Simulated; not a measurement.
**Cost against accuracy in the optics of WS2**

How far do the settings move the optical read-outs of WS2?

Method: DFT, PBE, plane-wave PAW, default files, scalar-relativistic, independent-particle optical response without local fields.

**1. Starting point**

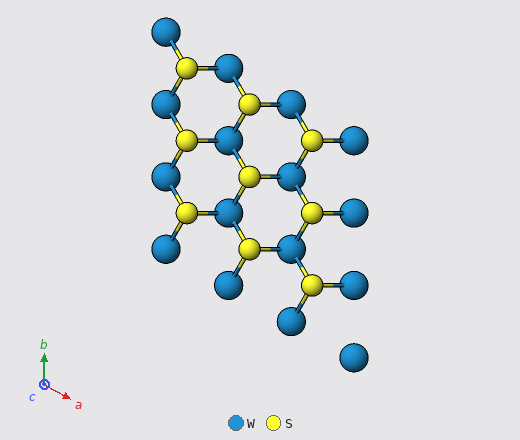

Start, viewed from above; tungsten blue, sulfur yellow. 3×3×1 cells are drawn. Bonds to atoms that aren't drawn are left out. Some periodic images of atoms are drawn too.

The cell holds 3 atoms: 1 W and 2 S. Cell: a = 3.180 Å, b = 3.180 Å, c = 30.050 Å, α = 90.0°, β = 90.0°, γ = 120.0°. It derives from WS2. One layer cut from layered WS2. Vacuum lies along c. The height across the vacuum is the one that the program set for its solve, not the one typed.

As a file:

```cif
data_structure
_symmetry_space_group_name_H-M 'P 1'
_symmetry_Int_Tables_number 1
_cell_length_a 3.1800
_cell_length_b 3.1800
_cell_length_c 30.0500
_cell_angle_alpha 90.000
_cell_angle_beta 90.000
_cell_angle_gamma 120.000
_cell_volume 263.17
loop_
_atom_site_label
_atom_site_type_symbol
_atom_site_fract_x
_atom_site_fract_y
_atom_site_fract_z
_atom_site_occupancy
W1 W 0.00000 0.00000 0.31822 1
S2 S 0.33333 0.66667 0.26622 1
S3 S 0.33333 0.66667 0.37022 1
```

**2. Relaxation**

Spectra hang on bond lengths, so the cell is first brought to its minimum.

This step: DFT, PBE, plane-wave PAW, default files, scalar-relativistic, relaxation.

The input, input.yaml:

```yaml
crystal:
  lattice:
    - [3.18, 0.0, 0.0]
    - [-1.59, 2.75396078, 0.0]
    - [0.0, 0.0, 19.125]
  atoms:
    - { symbol: W, position: [0.0, 0.0, 0.5] }
    - { symbol: S, position: [0.33333333, 0.66666667, 0.41830065] }
    - { symbol: S, position: [0.33333333, 0.66666667, 0.58169935] }
  periodic: [true, true, false]
kpoints:
  mp_grid: { grid: [10, 10, 1] }
scf:
  occupations: { method: fermi_dirac, width: 0.05 }
hamiltonian:
  xc: pbe
  pseudopotentials: { kind: paw }
output:
  forces: true
  stress: true
relax:
  f_tol: 0.02
  max_steps: 50
  cell: {}
```

Started as:

```bash
dft run input.yaml --threads 4 --pin off --max-ram 8192MiB --backend cpu --events-out ev --progress --plain --runs-dir out
```

Numbers of over 12 decimals in the logs are rounded to 6 here.

The log of the run:

```text
[...]
F+E_penalty+E_count = -12191.43706019 eV   max|allowed force component| = 3.194e-5 eV/Å   (the final SCF, on the basis selected at the relaxed cell)
  cell:  # Å, volume = 264.3896 Å³
    - [3.187386, 0.0, 0.0]
    - [-1.593693, 2.760357, 0.0]
    - [0.0, 0.0, 30.050000275]
  atoms:
    - { symbol: W, position: [4.1119371588776426e-18, 5.345518265181901e-17, 0.318220] }
    - { symbol: S, position: [0.333333, 0.666667, 0.265935] }
    - { symbol: S, position: [0.333333, 0.666667, 0.370504] }
[key lines of the parts left out:]
SCF converged after 6 iterations
Free energy (F): -12191.437060 eV
Fermi energy:    -4.763579 eV
P = ½ c Tr σ = 0.0020 N/m
```

Wall time 6.5 s (4 threads of Arm Neoverse V2, shared host); peak memory 0.49 GiB; 24 s of CPU time.

With the open boundary the program solves in a cell lengthened to 30.1 Å along the normal; volumes below are of that cell.

Relaxation path:

| step | energy less that of the first step (eV) | largest force component (eV/Å) | volume (Å³) |
| --- | --- | --- | --- |
| 1 | 0.0000 | 0.2233 | 263.17 |
| 2 | -0.0024 | 0.1015 | 264.03 |
| 3 | -0.0030 | 0.0029 | 264.62 |
| 4 | -0.0030 | 0.0000 | 264.39 |
| 5* | -0.0030 | 0.0000 | 264.39 |

Relaxation steps marked * repeat the geometry before them on a plane-wave basis chosen anew for their cell, so energy and pressure can jump there.

The run keeps the 12 symmetry operations that it works with, so distortions that break them were not tested.

| cell as run | before | after | change |
| --- | --- | --- | --- |
| a (Å) | 3.180 | 3.187 | +0.2 % |
| b (Å) | 3.180 | 3.187 | +0.2 % |

Final coordinates:

```xyz
3
Lattice="3.1874 0.0000 0.0000 -1.5937 2.7604 0.0000 0.0000 0.0000 30.0500" Properties=species:S:1:pos:R:3
W     0.0000    0.0000    9.5625
S     0.0000    1.8402    7.9913
S     0.0000    1.8402   11.1337
```

The relaxation ends with a largest force component of 3.2e-5 eV/Å.

**3. Spectrum**

The spectrum is a sum over vertical transitions between filled and empty bands at the fixed density, so many empty bands are needed.

This step: DFT, PBE, plane-wave PAW, default files, scalar-relativistic, independent-particle optical response without local fields.

The input, input.yaml:

```yaml
crystal:
  lattice:
    - [3.1873855034, 0.0, 0.0]
    - [-1.5936927517, 2.7603568176, 0.0]
    - [0.0, 0.0, 18.14]
  atoms:
    - { symbol: W, position: [0.0, 0.0, 0.5] }
    - { symbol: S, position: [0.3333333333, 0.6666666667, 0.4133872889] }
    - { symbol: S, position: [0.3333333333, 0.6666666667, 0.5866127111] }
kpoints:
  mp_grid: { grid: [10, 10, 1] }
scf:
  occupations: { method: fixed }
hamiltonian:
  xc: pbe
  pseudopotentials: { kind: paw }
output:
  optics:
    e_range: [0, 20]
    de: 0.05
    sigma: 0.1
    nscf_kmesh: { grid: [18, 18, 1] }
    bands: { spectra_wanted_up_to: 20 }
```

The log of the run:

```text
[...]
Crystal: 3 atoms, lattice volume = 159.602 Å³
Basis set: ecut = 420 eV, 3145 PW (Γ)
Bands: 17, of which v1, the nominal top of the filled ones, is band 13 counted from 1 (12 counted from 0)
[...]
k-points: 14 of 100 (time reversal used)
[...]
SCF 1 converged in 9 iterations: F = -12191.437262 eV  dr2 = 6.83e-12
[...]
SCF converged after 9 iterations
Free energy (F): -12191.437262 eV
[...]
Fermi energy:    -0.147917 eV
[...]
(head of the table of spectra)
# eps_inf(xx yy zz) = 5.566197 5.566197 3.376139
# eps_inf_bands = all
# eps_inf_summed_bands(xx yy zz) = 5.554359 5.554359 3.365537
# eps_inf_completed(xx yy zz) = 5.566197 5.566197 3.376139
# k_sum = mesh_cells
# eps2_relative_error = 0.0008
# eps_inf_relative_error = 0.0038
# f_sum_n_eff(xx yy zz) = 21.856896 21.856896 22.050739 of n_electrons = 26.000000
# f_sum_n_eff_momentum_only(xx yy zz) = 22.700748 22.700748 22.825038
# n_bands = 67
# n_bands_set_by = photon_energy
# valid_up_to_ev = 26.834154
# evaluated_top_ev = 103.900000
# all_electron_strengths = true
# band_completion = completed
# lanczos_steps = 7
# wanted_up_to_ev = 20.000000
# change_inside_cells = 0.0010 (estimated)
```

Elapsed: 28 s, on 4 threads; peak memory 1 GiB.

This step gave:

| Item | Value |
| --- | --- |
| static polarisability along x | 6.591 Å |
| onset (0.5 % absorbance, or the direct gap if higher) | 1.810 eV |
| strongest absorbance peak | 3.046 eV |
| peak absorbance | 25.13 % |
| least direct gap on the mesh | 1.810 eV |
| bands summed | 67 |
| spectra valid up to | 26.83 eV |
| program's estimate of the k-sum error in Im epsilon | 0.08 % |
| electrons in the f-sum | 21.86 |

The absorbance of the free sheet, E ∥ x or y has structure finer than the step of the table below, so its rows give means over 1 eV, whole bins alone (the curve runs from 0 to 20 eV). Peaks (eV: height): 3.0: 25.1, 4.2: 19.2, 5.7: 17.9, 6.6: 18.7, 7.3: 17.1, 10.2: 14.6, 11.2: 16.6.

The absorbance of the free sheet, E ∥ x or y by photon energy; means over each step:

| photon energy (eV) | absorbance of the free sheet, E ∥ x or y (%) |
| --- | --- |
| 1 | 0 |
| 2 | 2.92 |
| 3 | 16.3 |
| 4 | 14.1 |
| 5 | 16.1 |
| 6 | 15.0 |
| 7 | 15.6 |
| 8 | 9.86 |
| 9 | 9.75 |
| 10 | 12.2 |
| 11 | 13.4 |
| 12 | 11.3 |
| 13 | 10.3 |
| 14 | 8.18 |
| 15 | 6.56 |
| 16 | 5.98 |
| 17 | 3.96 |
| 18 | 3.28 |
| 19 | 2.06 |

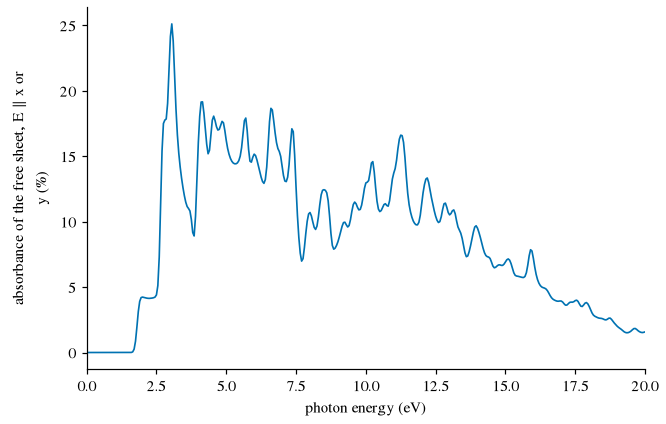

Absorbance of the free sheet, E ∥ x or y against photon energy.

**4. Coarser mesh, 6×6×1**

The spectrum is a sum over the zone, so the mesh is the first thing to converge.

input.yaml, as its differences from that of step 3:

```diff
@@ -21,3 +21,3 @@
     sigma: 0.1
-    nscf_kmesh: { grid: [18, 18, 1] }
+    nscf_kmesh: { grid: [6, 6, 1] }
     bands: { spectra_wanted_up_to: 20 }
```

The log of the run:

```text
[...]
Crystal: 3 atoms, lattice volume = 159.602 Å³
Basis set: ecut = 420 eV, 3145 PW (Γ)
Bands: 17, of which v1, the nominal top of the filled ones, is band 13 counted from 1 (12 counted from 0)
[...]
k-points: 14 of 100 (time reversal used)
[...]
SCF 1 converged in 9 iterations: F = -12191.437262 eV  dr2 = 6.83e-12
[...]
SCF converged after 9 iterations
Free energy (F): -12191.437262 eV
[...]
Fermi energy:    -0.147917 eV
[...]
(head of the table of spectra)
# eps_inf(xx yy zz) = 5.566495 5.566495 3.376241
# eps_inf_bands = all
# eps_inf_summed_bands(xx yy zz) = 5.554825 5.554825 3.365709
# eps_inf_completed(xx yy zz) = 5.566495 5.566495 3.376241
# k_sum = mesh_cells
# eps2_relative_error = 0.0018
# eps_inf_relative_error = 0.0039
# f_sum_n_eff(xx yy zz) = 21.858532 21.858532 22.052694 of n_electrons = 26.000000
# f_sum_n_eff_momentum_only(xx yy zz) = 22.701432 22.701432 22.827272
# n_bands = 67
# n_bands_set_by = photon_energy
# valid_up_to_ev = 26.526280
# evaluated_top_ev = 103.950000
# all_electron_strengths = true
# band_completion = completed
# lanczos_steps = 8
# wanted_up_to_ev = 20.000000
# change_inside_cells = 0.0029 (estimated)
```

It took 8.3 s on 4 threads; peak memory 0.71 GiB.

Numbers from this step:

```
static polarisability along x                       : 6.592 Å
strongest absorbance peak                           : 3.047 eV
peak absorbance                                     : 25.14 %
spectra valid up to                                 : 26.53 eV
program's estimate of the k-sum error in Im epsilon : 0.18 %
```

The absorbance of the free sheet has structure finer than the step of the table below, so its rows give means over 1 eV, whole bins alone (the curve runs from 0 to 20 eV). Peaks (eV: height): base run 3.0: 25.1, 4.2: 19.2, 5.7: 17.9, 6.6: 18.7, 7.3: 17.1, 10.2: 14.6, 11.2: 16.6; coarser mesh, 6×6×1 3.0: 25.1, 4.2: 19.2, 5.7: 17.9, 6.6: 18.7, 7.3: 17.1, 10.2: 14.6, 11.2: 16.6.

The runs together. Table of absorbance of the free sheet by photon energy; means over each step:

| photon energy (eV) | base run (%) | coarser mesh, 6×6×1 (%) |
| --- | --- | --- |
| 1 | 0 | 0 |
| 2 | 2.92 | 2.92 |
| 3 | 16.3 | 16.3 |
| 4 | 14.1 | 14.1 |
| 5 | 16.1 | 16.1 |
| 6 | 15.0 | 15.0 |
| 7 | 15.6 | 15.6 |
| 8 | 9.86 | 9.86 |
| 9 | 9.75 | 9.75 |
| 10 | 12.2 | 12.2 |
| 11 | 13.4 | 13.4 |
| 12 | 11.3 | 11.3 |
| 13 | 10.3 | 10.3 |
| 14 | 8.18 | 8.17 |
| 15 | 6.56 | 6.56 |
| 16 | 5.98 | 5.98 |
| 17 | 3.96 | 3.95 |
| 18 | 3.28 | 3.28 |
| 19 | 2.06 | 2.06 |

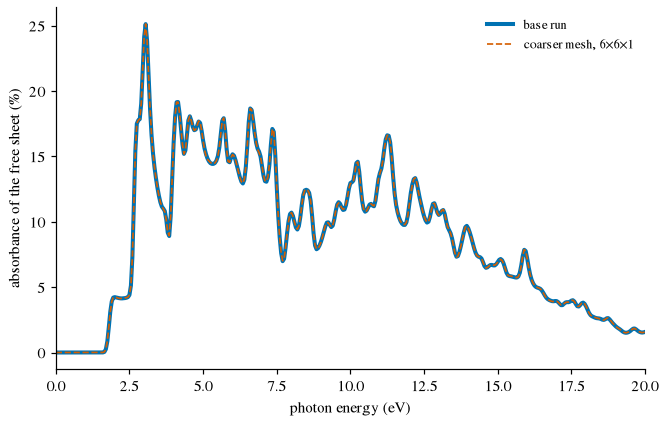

Absorbance of the free sheet against photon energy.

The static polarisability stays at 6.59 Å, the least direct gap stays at 1.81 eV, the onset stays at 1.81 eV and the strongest peak stays at 3.05 eV, in 29 % of the base run's time.

**5. Settings drawn wide**

A setting or two is moved away from the usual value to see whether the spectrum cares.

input.yaml, as its differences from that of step 4:

```diff
@@ -12,3 +12,3 @@
 scf:
-  occupations: { method: fixed }
+  occupations: { method: tetrahedron_uncorrected }
 hamiltonian:
@@ -21,3 +21,3 @@
     sigma: 0.1
-    nscf_kmesh: { grid: [6, 6, 1] }
+    nscf_kmesh: { grid: [18, 18, 1] }
     bands: { spectra_wanted_up_to: 20 }
```

The log of the run:

```text
[...]
Crystal: 3 atoms, lattice volume = 159.602 Å³
Basis set: ecut = 420 eV, 3145 PW (Γ)
Bands: 17, of which v1, the nominal top of the filled ones, is band 13 counted from 1 (12 counted from 0)
[...]
k-points: 14 of 100 (time reversal used)
[...]
SCF 1 converged in 10 iterations: F = -12191.437262 eV  dr2 = 5.15e-13
[...]
SCF converged after 10 iterations
Free energy (F): -12191.437262 eV
[...]
Fermi energy:    -0.147915 eV
[...]
(head of the table of spectra)
# eps_inf(xx yy zz) = 5.566197 5.566197 3.376139
# eps_inf_bands = all
# eps_inf_summed_bands(xx yy zz) = 5.554358 5.554358 3.365537
# eps_inf_completed(xx yy zz) = 5.566197 5.566197 3.376139
# k_sum = mesh_cells
# eps2_relative_error = 0.0008
# eps_inf_relative_error = 0.0038
# f_sum_n_eff(xx yy zz) = 21.856896 21.856896 22.050739 of n_electrons = 26.000000
# f_sum_n_eff_momentum_only(xx yy zz) = 22.700749 22.700749 22.825039
# n_bands = 67
# n_bands_set_by = photon_energy
# valid_up_to_ev = 26.834153
# evaluated_top_ev = 103.900000
# all_electron_strengths = true
# band_completion = completed
# lanczos_steps = 7
# wanted_up_to_ev = 20.000000
# change_inside_cells = 0.0010 (estimated)
```

Run time: 28 s. Hardware: 4 threads; peak memory 1 GiB.

Read-outs, printed or worked out from the files:

* static polarisability along x: 6.591 Å
* strongest absorbance peak: 3.046 eV
* peak absorbance: 25.13 %
* spectra valid up to: 26.83 eV
* program's estimate of the k-sum error in Im epsilon: 0.08 %

The absorbance of the free sheet has structure finer than the step of the table below, so its rows give means over 1 eV, whole bins alone (the curve runs from 0 to 20 eV). Peaks (eV: height): base run 3.0: 25.1, 4.2: 19.2, 5.7: 17.9, 6.6: 18.7, 7.3: 17.1, 10.2: 14.6, 11.2: 16.6; settings drawn wide 3.0: 25.1, 4.2: 19.2, 5.7: 17.9, 6.6: 18.7, 7.3: 17.1, 10.2: 14.6, 11.2: 16.6.

The runs together. Absorbance of the free sheet against photon energy; means over each step:

| photon energy (eV) | base run (%) | settings drawn wide (%) |
| --- | --- | --- |
| 1 | 0 | 0 |
| 2 | 2.92 | 2.92 |
| 3 | 16.3 | 16.3 |
| 4 | 14.1 | 14.1 |
| 5 | 16.1 | 16.1 |
| 6 | 15.0 | 15.0 |
| 7 | 15.6 | 15.6 |
| 8 | 9.86 | 9.86 |
| 9 | 9.75 | 9.75 |
| 10 | 12.2 | 12.2 |
| 11 | 13.4 | 13.4 |
| 12 | 11.3 | 11.3 |
| 13 | 10.3 | 10.3 |
| 14 | 8.18 | 8.18 |
| 15 | 6.56 | 6.56 |
| 16 | 5.98 | 5.98 |
| 17 | 3.96 | 3.96 |
| 18 | 3.28 | 3.28 |
| 19 | 2.06 | 2.06 |

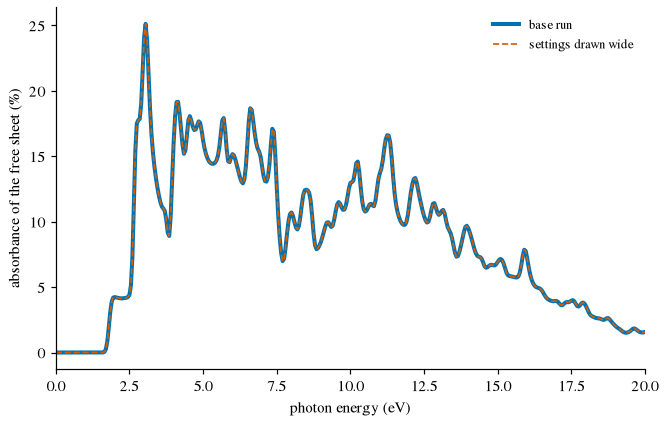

Absorbance of the free sheet against photon energy.

The static polarisability stays at 6.59 Å, the least direct gap stays at 1.81 eV, the onset stays at 1.81 eV and the strongest peak stays at 3.05 eV, at about the same cost.

**6. One more variant**

In this try the input is made faulty on purpose, to show what that does.

input.yaml, as its differences from that of step 5:

```diff
@@ -12,3 +12,4 @@
 scf:
-  occupations: { method: tetrahedron_uncorrected }
+  occupations: { method: fixed }
+  max_iter: [1, 2]
 hamiltonian:
```

The log of the run:

```text
Error: YAML parse error: error: line 14 column 13: expected string scalar
  --> <input>:14:13
   |
12 | scf:
13 |   occupations: { method: fixed }
14 |   max_iter: [1, 2]
   |             ^ expected string scalar
15 | hamiltonian:
16 |   xc: pbe
   |
```

Elapsed: 0.02 s, on 4 threads; peak memory 0.022 GiB.

The run ended with an error.

The program's message: “Error: YAML parse error: error: line 14 column 13: expected string scalar”

The fault put into the input: a value of the wrong type.

The base run's input doesn't have this fault.

**7. Uniaxial strain, x +6.0 %**

Deforming the cell changes overlaps and with them gaps and oscillator strengths.

input.yaml, as its differences from that of step 6:

```diff
@@ -2,4 +2,4 @@
   lattice:
-    - [3.1873855034, 0.0, 0.0]
-    - [-1.5936927517, 2.7603568176, 0.0]
+    - [3.3786286336, 0.0, 0.0]
+    - [-1.6893143168, 2.7603568176, 0.0]
     - [0.0, 0.0, 18.14]
@@ -13,3 +13,2 @@
   occupations: { method: fixed }
-  max_iter: [1, 2]
 hamiltonian:
```

The log of the run:

```text
[...]
Crystal: 3 atoms, lattice volume = 169.178 Å³
Basis set: ecut = 420 eV, 3349 PW (Γ)
Bands: 17, of which v1, the nominal top of the filled ones, is band 13 counted from 1 (12 counted from 0)
[...]
k-points: 31 of 100 (time reversal used)
[...]
SCF 1 converged in 9 iterations: F = -12191.292020 eV  dr2 = 3.18e-12
[...]
SCF converged after 9 iterations
Free energy (F): -12191.292020 eV
[...]
Fermi energy:    -0.311007 eV
[...]
(head of the table of spectra)
# eps_inf(xx yy zz) = 6.001728 5.772449 3.322615
# eps_inf_bands = all
# eps_inf_summed_bands(xx yy zz) = 5.990143 5.760988 3.312253
# eps_inf_completed(xx yy zz) = 6.001728 5.772449 3.322615
# k_sum = mesh_cells
# eps2_relative_error = 0.0007
# eps_inf_relative_error = 0.0038
# f_sum_n_eff(xx yy zz) = 21.822313 21.834078 21.995382 of n_electrons = 26.000000
# f_sum_n_eff_momentum_only(xx yy zz) = 22.662283 22.677399 22.778623
# n_bands = 70
# n_bands_set_by = photon_energy
# valid_up_to_ev = 26.415669
# evaluated_top_ev = 104.050000
# all_electron_strengths = true
# band_completion = completed
# lanczos_steps = 7
# wanted_up_to_ev = 20.000000
# change_inside_cells = 0.0010 (estimated)
```

The job ended after 64 s (4 threads; peak memory 1.5 GiB; 4.2 min of CPU time).

Numbers from this step:

| Item | Value |
| --- | --- |
| static polarisability along x | 7.220 Å |
| onset (0.5 % absorbance, or the direct gap if higher) | 1.518 eV |
| strongest absorbance peak | 3.095 eV |
| peak absorbance | 22.54 % |
| least direct gap on the mesh | 1.518 eV |
| bands summed | 70 |
| spectra valid up to | 26.42 eV |
| program's estimate of the k-sum error in Im epsilon | 0.07 % |
| electrons in the f-sum | 21.82 |

The atoms keep their fractional positions in the strained cell; they aren't relaxed.

The static polarisability goes from 6.59 to 7.22 Å, the least direct gap goes from 1.81 to 1.52 eV, the onset goes from 1.81 to 1.52 eV and the strongest peak goes from 3.05 to 3.09 eV, at 2.3 times the base run's time.

[end of part 1 of 2]

[Logs are printed without paths, hosts, clocks, repeated set-up lines and the standing remarks that a program may print on its own settings, such as how far it seeks lower states.]

[Hosts, paths, dates, database ids (printed as entryN), source tags and the programs' standing remarks are cut or masked in the printed files.]
